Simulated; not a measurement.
# CH2Li (doublet): inputs that go wrong at scale of all distances = 1.311

2 inputs are run for CH2Li (doublet) as typed; the log has to tell whether the result can be used and what must change.

Computed with an electronic-structure code, Gaussian basis. Level: the settings change from run to run.

35 further runs of the same task are left out: 19 for a known fault of the program, 13 that didn't finish, 3 set aside as unsound or not needed.

### 1 The system

The geometry derives from a PBE0/def2-TZVP stationary point (not a proven minimum). All distances are scaled together.

4 atoms, charge 0, spin multiplicity 2.

Atoms are counted from 1 here; the program's logs count them from 0.

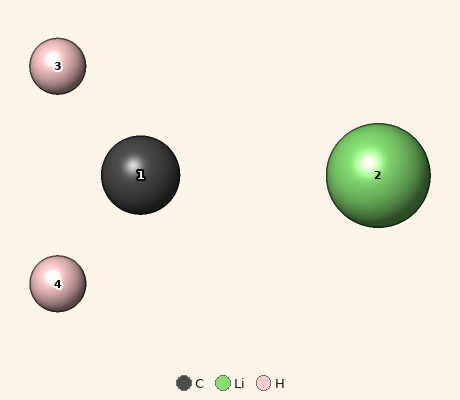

The geometry (carbon dark grey, lithium green, hydrogen pink); atoms are numbered from 1 in the order of the file.

### 2 Try 1

The input, in.yaml:

```yaml
crystal:
  periodic: [false, false, false]
  atoms:
    - {symbol: C, position_ang: [0.000000, 0.000000, 0.744662]}
    - {symbol: Li, position_ang: [0.000000, 0.000000, -1.758057]}
    - {symbol: H, position_ang: [0.000000, 1.148646, 1.616549]}
    - {symbol: H, position_ang: [0.000000, -1.148646, 1.616549]}
basis:
  gaussian: {orbitals: 6-31G}
magnetization: {spin_polarized: false, initial_magnetization: 1}
correlation: {active_space: {ras: {orbitals: [3, 1, 16], electrons: 4, max_holes: 2, max_particles: 2}, fixed_orbitals: true}}
scf: {lower_state_search: off}
```

On the command line:

```
$ dft run in.yaml --threads 1 --pin off --events-out ev --progress --plain --max-ram 2393MiB
```

Log:

```text
Functional definition: HF
  name "HF"
  cite "Fock, Z. Phys. 61, 126 (1930) doi:10.1007/BF01340294"
  parent pbe
  exchange = exact_x
  correlation = 0
these checks for a lower state are left out or cut short: stability, starts, cluster_reference, orbital_swaps, neighbouring_geometries, increment
317 factors; integrals over basis functions are off by at most 2.9e-4 eV
mean field evaluation 1: about -1258.4047 eV, gradient 1.2e1 eV
mean field evaluation 2: about -1258.4091 eV, gradient 1.2e1 eV
mean field evaluation 4: about -1258.8232 eV, gradient 7.0e0 eV
mean field evaluation 8: about -1259.0765 eV, gradient 3.9e-1 eV
mean field evaluation 16: about -1259.0773 eV, gradient 1.3e-6 eV
mean field -1259.07731299 eV, -46.2702378192 hartree, gradient 8.2e-7 eV, S^2 0.750000; 0 other end points of the search recorded, 0 dependent functions left out
reference -1259.07731299 eV, -46.2702378192 hartree; 6, 5 occupied and 16, 17 virtual orbitals, 317 factors
Error: 4 electrons in 20 orbitals form no window around the highest filled level of the reference
```

Run time: 0.09 s. Hardware: 1 thread of Arm Neoverse V2, shared host.

What is wrong: The run stopped with an error. The electron count of the restricted space is wrong. Cure: count the correlated electrons again.

### 3 Try 2

The input, in.yaml:

```yaml
crystal:
  periodic: [false, false, false]
  atoms:
    - {symbol: C, position_ang: [0.000000, 0.300000, -1.708057]}
    - {symbol: Li, position_ang: [0.000000, 0.000000, -1.758057]}
    - {symbol: H, position_ang: [0.000000, 1.148646, 1.616549]}
    - {symbol: H, position_ang: [0.000000, -1.148646, 1.616549]}
basis:
  gaussian: {orbitals: 6-31G}
magnetization: {spin_polarized: false, initial_magnetization: 1}
hamiltonian: {pseudopotentials: {relativity: scalar}}
correlation: {method: fic_mrcisd_q_relaxed, electrons: outside_noble_gas, active_space: {window: {electrons: 3, orbitals: 5}}}
```

Same command.

Log (excerpt; [...] marks lines left out):

```text
Functional definition: HF
  name "HF"
  cite "Fock, Z. Phys. 61, 126 (1930) doi:10.1007/BF01340294"
  parent pbe
[...]
321 factors; integrals over basis functions are off by at most 1.9e-4 eV
[...]
mean field -1001.49737194 eV, -36.8043495794 hartree, gradient 1.0e-6 eV, S^2 0.750000; 8 other end points of the search recorded, 0 dependent functions left out
reference -1001.49737194 eV, -36.8043495794 hartree; 6, 5 occupied and 16, 17 virtual orbitals, 321 factors
state -1004.82507094 eV, -36.9266402620 hartree
contracted CI cycle   1: correlation -0.00000000 eV, -0.0000000000 hartree, residual 7.68e0 eV
contracted CI cycle   2: correlation -0.87750915 eV, -0.0322478664 hartree, residual 1.02e0 eV
contracted CI cycle   3: correlation -0.90661055 eV, -0.0333173232 hartree, residual 3.15e-1 eV
contracted CI cycle   4: correlation -0.90872214 eV, -0.0333949226 hartree, residual 8.50e-2 eV
contracted CI cycle   5: correlation -0.90888931 eV, -0.0334010661 hartree, residual 3.81e-2 eV
contracted CI cycle   6: correlation -0.90891972 eV, -0.0334021835 hartree, residual 1.87e-2 eV
contracted CI cycle   7: correlation -0.90892816 eV, -0.0334024937 hartree, residual 7.55e-3 eV
contracted CI cycle   8: correlation -0.90892973 eV, -0.0334025517 hartree, residual 3.44e-3 eV
contracted CI cycle   9: correlation -0.90893000 eV, -0.0334025613 hartree, residual 1.71e-3 eV
contracted CI cycle  10: correlation -0.90893007 eV, -0.0334025639 hartree, residual 9.04e-4 eV
state -1004.82507094 eV, -36.9266402620 hartree; corrected -1005.75104900 eV, -36.9606693282 hartree
WARN: 2 active orbitals are nearly empty or full. The corrections depend on them more than the energy does, and are more stable in an active space without them
Total energy: -1005.75104900 eV, -36.9606693282 hartree
Relativity: scalar
```

Wall time 2.1 s (1 thread of Arm Neoverse V2, shared host).

What is wrong: The run converged, which proves nothing about the input. One atom lies on top of another. The shortest distance is 0.30 Å, against 1.44 Å in the geometry of step 1. Its energy belongs to another geometry. To mend it, restore its position.

### 4 How the runs ended

```csv
try,level,ended,cause,time
1,CISD/6-31G,stopped by an error,the electron count of the restricted space is wrong,0.09 s
2,"MRCISD+Q(relaxed)(3,5)/6-31G",converged,one atom lies on top of another,2.1 s
```

1 stopped by an error, 1 converged. The input that converges on a wrong geometry or spin is the dangerous one: no error points at it, so geometry and ⟨S²⟩ have to be checked.
